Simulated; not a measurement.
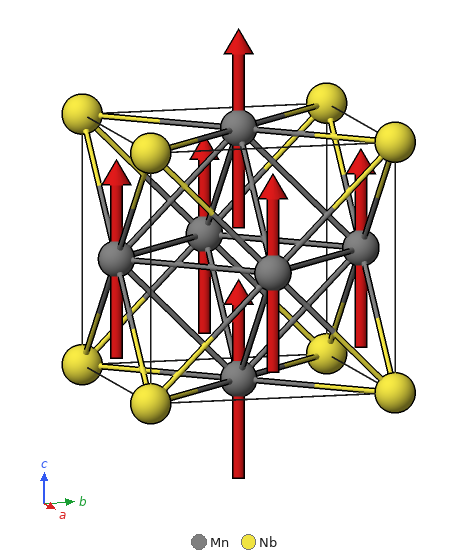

The image is a ball-and-stick drawing of a crystal, viewed slightly off an axis. The frame is the simulation cell; atoms at its boundary are shown with their periodic copies. Arrows are the site magnetic moments above 0.25 μB; longer means larger, and red and blue are up and down (without spin-orbit coupling the axis itself is arbitrary).

This is the state reached for Mn3Nb. Method used: DFT PBEsol, scalar-relativistic, plane waves, PAW. It ran with a basis cut at 420 eV, a 12×12×12 sampling of the Brillouin zone, Gaussian smearing of 0.1 eV, collinear spins.

Question: Which kind of magnetic order is this?

Answer: Ferromagnetic (within this cell). Site moments: 3 Mn +1.7 μB. The net spin moment of the whole cell is 5.1 μB.

Starting structure: a structure as deposited in the Crystallography Open Database, with elements exchanged, so it need not be a known form of the compound. The geometry was optimised with DFT PBEsol, scalar-relativistic, plane waves, PAW.

Cost: the PBEsol cell relaxation behind this (4 atoms in its input) took 98 s of wall time on one thread of Intel Xeon Platinum 8259CL (Skylake/Cascade Lake), with a peak memory of 0.62 GiB. The host was shared, so the time is rough. The program was a development build.
